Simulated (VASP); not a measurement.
# Fe2P2O7: magnetic orders, part 3 of 5

Is Fe2P2O7 a ferromagnet or an antiferromagnet at this level? The start is a cell from a database of measured crystal structures.

VASP 6.6.1, plane waves and PAW; the level of theory is named at each step.

Still holding for the runs below: The magnetic state follows from one typed start and may not be the lowest.

So far. Step 3 (Going on with the relaxation): The run ended after 4 ionic steps, 0.000 eV below its first step, once forces and stress met EDIFFG = -0.02.

**4. Magnetic order, start order fm, signs ++**

This step: LDA, DFT+U (Fe d 2 eV), spin-polarised, from parallel moments; plane waves and PAW (Fe, P, O) (VASP 6.6.1).

Each run starts from other signs of the moments at the same geometry and cutoff; gentle mixing helps it keep them. Any wave vector in a name is a fraction of the reciprocal vectors of the first cell as typed.

INCAR

```
SYSTEM = Fe2P2O7
PREC = Normal
ENCUT = 480
EDIFF = 1E-06
NELM = 150
ISMEAR = 0
SIGMA = 0.05
LREAL = .FALSE.
ALGO = Normal
GGA = CA
NBANDS = 44
ISPIN = 2
MAGMOM = 3 3 0 0 0 0 0 0 0 0 0
LDAU = .TRUE.
LDAUTYPE = 2
LDAUL = 2 -1 -1
LDAUU = 2 0 0
LDAUJ = 0 0 0
LDAUPRINT = 1
LASPH = .TRUE.
LMAXMIX = 4
LORBIT = 11
LWAVE = .FALSE.
LCHARG = .TRUE.
KPAR = 2
AMIX = 0.2
BMIX = 1E-04
AMIX_MAG = 0.8
BMIX_MAG = 1E-04
```

POSCAR

```
Fe2P2O7
1.0
    4.4452338928      0.0098022343      0.0228697615
   -0.8037541596      5.1011203660     -0.0094832425
   -0.7288915193     -1.4134316752      5.1229344860
Fe P O
2 2 7
Direct
    0.4843319318      0.3164194366      0.6966524948
    0.5156680682      0.6835805634      0.3033475052
    0.0928446498      0.7799942829      0.7829621338
    0.9071553502      0.2200057171      0.2170378662
    0.2821569086      0.6175228078      0.9213215895
    0.7178430914      0.3824771922      0.0786784105
    0.2805885902      0.9327297318      0.6276664447
    0.7194114098      0.0672702682      0.3723335553
    0.2147719566      0.3854355529      0.3753819963
    0.7852280434      0.6145644471      0.6246180037
    0.0000000000      0.0000000000      0.0000000000
```

KPOINTS

```
Automatic mesh
0
Gamma
4 4 3
0 0 0
```

PAW data sets: Fe, P and O (LDA family, release 64).

Started as:

```
mpirun -np 2 vasp_std
```

Output:

```text
[... set-up lines as in an earlier step ...]
 entering main loop
       N       E                     dE             d eps       ncg     rms          rms(c)
DAV:   1     0.771727749755E+03    0.77173E+03   -0.30503E+04  4576   0.155E+03
DAV:   2     0.176169081039E+02   -0.75411E+03   -0.69699E+03  4908   0.425E+02
DAV:   3    -0.937505003054E+02   -0.11137E+03   -0.10814E+03  5632   0.190E+02
DAV:   4    -0.986027812952E+02   -0.48523E+01   -0.48107E+01  6336   0.425E+01
DAV:   5    -0.987895952397E+02   -0.18681E+00   -0.18644E+00  6600   0.720E+00    0.409E+01
DAV:   6    -0.898467664363E+02    0.89428E+01   -0.23253E+01  6752   0.367E+01    0.318E+01
DAV:   7    -0.882417408166E+02    0.16050E+01   -0.12718E+01  6920   0.261E+01    0.218E+01
DAV:   8    -0.883310048279E+02   -0.89264E-01   -0.16888E+00  6984   0.149E+01    0.114E+01
DAV:   9    -0.883175434718E+02    0.13461E-01   -0.22117E-01  6688   0.474E+00    0.339E+00
DAV:  10    -0.883220821223E+02   -0.45387E-02   -0.36813E-02  6888   0.171E+00    0.137E+00
DAV:  11    -0.883227851303E+02   -0.70301E-03   -0.34856E-02  6584   0.146E+00    0.800E-01
DAV:  12    -0.883247283964E+02   -0.19433E-02   -0.85615E-03  6768   0.863E-01    0.532E-01
DAV:  13    -0.883263293313E+02   -0.16009E-02   -0.90539E-03  7216   0.722E-01    0.346E-01
DAV:  14    -0.883270714885E+02   -0.74216E-03   -0.47316E-03  7120   0.526E-01    0.240E-01
DAV:  15    -0.883277799128E+02   -0.70842E-03   -0.96130E-03  6608   0.776E-01    0.153E-01
DAV:  16    -0.883280458036E+02   -0.26589E-03   -0.88532E-04  6992   0.224E-01    0.738E-02
DAV:  17    -0.883281519998E+02   -0.10620E-03   -0.47790E-04  6984   0.158E-01    0.499E-02
DAV:  18    -0.883282214200E+02   -0.69420E-04   -0.43663E-04  7048   0.140E-01    0.427E-02
DAV:  19    -0.883282577641E+02   -0.36344E-04   -0.22447E-04  6884   0.102E-01    0.344E-02
DAV:  20    -0.883282891213E+02   -0.31357E-04   -0.56767E-04  6776   0.164E-01    0.225E-02
DAV:  21    -0.883282971297E+02   -0.80084E-05   -0.20972E-04  6792   0.997E-02    0.999E-03
DAV:  22    -0.883282983939E+02   -0.12643E-05   -0.20128E-05  5352   0.351E-02    0.532E-03
DAV:  23    -0.883282986629E+02   -0.26896E-06   -0.24343E-06  2916   0.146E-02
   1 F= -.88328299E+02 E0= -.88328299E+02  d E =-.304822E-16  mag=     8.0000
```

Elapsed: 1.7 min, on 2 MPI ranks of Intel Xeon Platinum 8259CL at 2.50GHz (Skylake/Cascade Lake), shared host; peak memory 0.52 GiB.

OUTCAR, selected parts (step 4):

```text
  LATTYP: Found a triclinic cell.
 ALAT       =     5.1640623224
 B/A-ratio  =     1.6060563418
 C/A-ratio  =     0.8608152366
 COS(alpha) =     0.0104778754
 COS(beta)  =     0.1534725855
 COS(gamma) =     0.7784424703

The static configuration has the point symmetry S_2 .

 Found     26 irreducible k-points:

   k-points           NKPTS =     26   k-points in BZ     NKDIM =     26   number of bands    NBANDS=     44

   ENCUT  =  480.0 eV  35.28 Ry    5.94 a.u.   7.94  9.23  9.58*2*pi/ulx,y,z

   NELECT =      68.0000    total number of electrons

atom =   1  type =  1  l = 2

 onsite density matrix

spin component  1

  0.9822 -0.0033 -0.0185  0.0038 -0.0113
 -0.0033  0.9707 -0.0076 -0.0130 -0.0019
 -0.0185 -0.0076  0.9785  0.0142  0.0176
  0.0038 -0.0130  0.0142  0.9778  0.0006
 -0.0113 -0.0019  0.0176  0.0006  0.9667

spin component  2

  0.1503 -0.0181  0.1138 -0.0839 -0.1383
 -0.0181  0.0623 -0.0497  0.0001  0.0194
  0.1138 -0.0497  0.5104 -0.2404 -0.2906
 -0.0839  0.0001 -0.2404  0.2325  0.2017
 -0.1383  0.0194 -0.2906  0.2017  0.3106

 occupancies and eigenvectors

  o =  0.0432  v =  0.0000  0.0000  0.0000  0.0000  0.0000 -0.2788 -0.8472 -0.2741 -0.3367 -0.1265      0.0000  0.0000  0.0000  0.0000  0.0000  0.0000  0.0000  0.0000  0.0000  0.0000
  o =  0.0505  v =  0.0000  0.0000  0.0000  0.0000  0.0000 -0.4964  0.1081 -0.0742  0.4692 -0.7185      0.0000  0.0000  0.0000  0.0000  0.0000  0.0000  0.0000  0.0000  0.0000  0.0000
  o =  0.1000  v =  0.0000  0.0000  0.0000  0.0000  0.0000  0.5051 -0.4982  0.1951  0.6772 -0.0018      0.0000  0.0000  0.0000  0.0000  0.0000  0.0000  0.0000  0.0000  0.0000  0.0000
  o =  0.1499  v =  0.0000  0.0000  0.0000  0.0000  0.0000  0.6011  0.1381 -0.6334 -0.1654 -0.4371      0.0000  0.0000  0.0000  0.0000  0.0000  0.0000  0.0000  0.0000  0.0000  0.0000
  o =  0.9225  v =  0.0000  0.0000  0.0000  0.0000  0.0000 -0.2438  0.0571 -0.6929  0.4249  0.5260      0.0000  0.0000  0.0000  0.0000  0.0000  0.0000  0.0000  0.0000  0.0000  0.0000
  o =  0.9501  v = -0.2524 -0.0093 -0.6986  0.3756  0.5542  0.0000  0.0000  0.0000  0.0000  0.0000      0.0000  0.0000  0.0000  0.0000  0.0000  0.0000  0.0000  0.0000  0.0000  0.0000
  o =  0.9607  v =  0.5212  0.6627  0.2472  0.1659  0.4477  0.0000  0.0000  0.0000  0.0000  0.0000      0.0000  0.0000  0.0000  0.0000  0.0000  0.0000  0.0000  0.0000  0.0000  0.0000
  o =  0.9617  v =  0.3468 -0.5206  0.0273 -0.5478  0.5548  0.0000  0.0000  0.0000  0.0000  0.0000      0.0000  0.0000  0.0000  0.0000  0.0000  0.0000  0.0000  0.0000  0.0000  0.0000
  o =  0.9916  v =  0.5330 -0.5013  0.0501  0.6627 -0.1517  0.0000  0.0000  0.0000  0.0000  0.0000      0.0000  0.0000  0.0000  0.0000  0.0000  0.0000  0.0000  0.0000  0.0000  0.0000
  o =  1.0119  v = -0.5102 -0.1959  0.6690  0.3036  0.4020  0.0000  0.0000  0.0000  0.0000  0.0000      0.0000  0.0000  0.0000  0.0000  0.0000  0.0000  0.0000  0.0000  0.0000  0.0000

atom =   2  type =  1  l = 2

 onsite density matrix

spin component  1

spin component  2

 occupancies and eigenvectors

 E-fermi :   5.4379

 spin component 1
 k-point     1 :       0.0000    0.0000    0.0000
  band No.  band energies     occupation
    ...
     34       2.7325      1.00000
     35       2.8970      1.00000
     36       3.0486      1.00000
     37       3.1354      1.00000
     38       3.6628      1.00000
     39       7.6982      0.00000
     40      11.0465      0.00000
     41      11.1995      0.00000
     42      11.2441      0.00000
     43      11.7530      0.00000
    ...

 k-point     2 :       0.2500   -0.0000    0.0000
  band No.  band energies     occupation
    ...
     34       2.9046      1.00000
     35       2.9459      1.00000
     36       3.1685      1.00000
     37       3.2607      1.00000
     38       3.9510      1.00000
     39       8.5903      0.00000
     40      11.0461      0.00000
     41      11.0988      0.00000
     42      11.4571      0.00000
     43      11.8364      0.00000
    ...

 k-point     3 :       0.5000   -0.0000    0.0000
  band No.  band energies     occupation
    ...
     34       2.9432      1.00000
     35       2.9476      1.00000
     36       3.4407      1.00000
     37       3.5711      1.00000
     38       4.2172      1.00000
     39       9.9182      0.00000
     40      10.3425      0.00000
     41      11.4917      0.00000
     42      11.6186      0.00000
     43      12.1434      0.00000
    ...

 k-point     4 :      -0.0000    0.2500    0.0000
  band No.  band energies     occupation
    ...
     34       2.8112      1.00000
     35       2.8256      1.00000
     36       3.0796      1.00000
     37       3.3017      1.00000
     38       3.7055      1.00000
     39       8.4643      0.00000
     40      10.8013      0.00000
     41      10.9807      0.00000
     42      11.2844      0.00000
     43      11.8554      0.00000
    ...

  Total       -0.0797968     -0.0059450     -0.0163701      0.0203133     -0.0037579      0.0215040
  in kB       -1.0996995     -0.0819298     -0.2256008      0.2799429     -0.0517883      0.2963525
  external PRESSURE =      -0.4690767 kB  Pullay stress =       0.0000000 kB

 POSITION                                       TOTAL-FORCE (eV/Angst)
 -----------------------------------------------------------------------------------
      1.39086      0.63417      3.57698        -0.003348     -0.011944      0.006852
      1.52173      3.06332      1.55934         0.003348      0.011944     -0.006852
     -0.78490      2.87309      4.00579        -0.006002      0.000138     -0.009600
      3.69749      0.82440      1.13053         0.006002     -0.000138      0.009600
      0.08637      1.85060      4.72047         0.005897     -0.002692     -0.004954
      2.82621      1.84689      0.41585        -0.005897      0.002692      0.004954
      0.04010      3.87355      3.21307         0.006034     -0.010958     -0.009939
      2.87249     -0.17606      1.92326        -0.006034      0.010958      0.009939
      0.37130      1.43768      1.92431         0.002578     -0.003921     -0.001985
      2.54128      2.25981      3.21201        -0.002578      0.003921      0.001985
      0.00000      0.00000      0.00000         0.000000      0.000000      0.000000
 -----------------------------------------------------------------------------------
    total drift:                                0.000000      0.000000     -0.000000

  FREE ENERGIE OF THE ION-ELECTRON SYSTEM (eV)
  ---------------------------------------------------
  free  energy   TOTEN  =       -88.3282986629 eV

  energy  without entropy=      -88.3282986629  energy(sigma->0) =      -88.32829866

 total charge
# of ion       s       p       d       tot
------------------------------------------
    1        0.286   0.378   6.119   6.783
    2        0.286   0.378   6.119   6.783
    3        0.913   1.536   0.000   2.449
    4        0.913   1.536   0.000   2.449
    5        1.556   3.594   0.000   5.150
    6        1.556   3.594   0.000   5.150
    7        1.557   3.600   0.000   5.157
    8        1.557   3.600   0.000   5.157
    9        1.556   3.622   0.000   5.178
   10        1.556   3.622   0.000   5.178
   11        1.539   3.755   0.000   5.293
--------------------------------------------------
tot         13.275  29.214  12.238  54.726

[... 4 parts as in an earlier step ...]

[... 11 further parts left out ...]
```

This step gave:

| Property | Result |
| --- | --- |
| electronic cycles | 23 |
| free energy (TOTEN) | -88.3283 eV |
| Fermi energy | 5.438 eV |

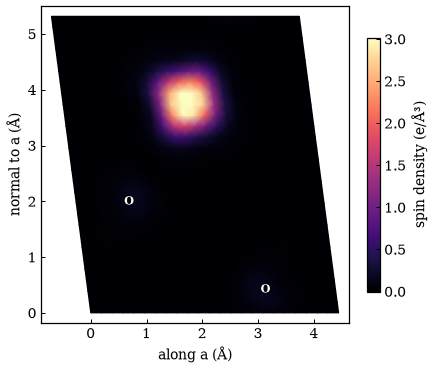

Spin density in the ac plane at fractional y = 0.382, with atoms of O within 0.2 Å of it.

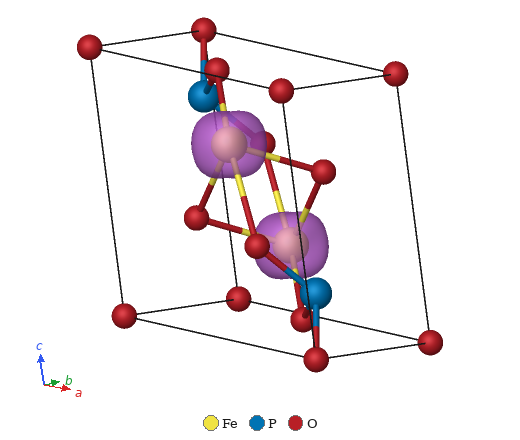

Surface of spin density = 0.68 e/Å³, which holds about 70 % of the integral of its size. Bonds to atoms that aren't drawn are left out.

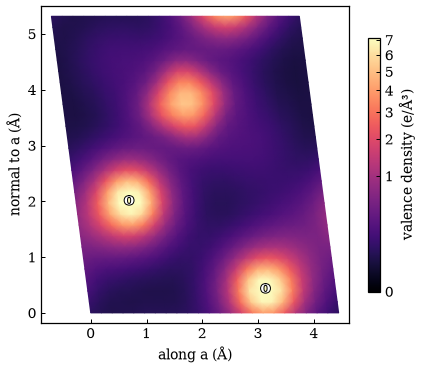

Valence density in the ac plane at fractional y = 0.382, with atoms of O within 0.2 Å of it. It is the smooth field of the valence electrons, not physical close to the nuclei. The colour scale is stretched toward low values.

The largest moment at the end is 3.64 μB, and the moments of the cell sum to 8.00 μB.

[end of part 3 of 5]

[Lines on the potential files, build, host, timing and source positions are cut from VASP's logs without a mark.]

[Logs are printed without paths, hosts, clocks, repeated set-up lines and the standing remarks that a program may print on its own settings, such as how far it seeks lower states.]

[Hosts, paths, dates, database ids (printed as entryN), source tags and the programs' standing remarks are cut or masked in the printed files.]

[Runs that stopped without an error message from VASP are left out.]

[In band tables of VASP the shares of atoms and orbitals are scaled to a sum of 1 inside the atoms' spheres.]
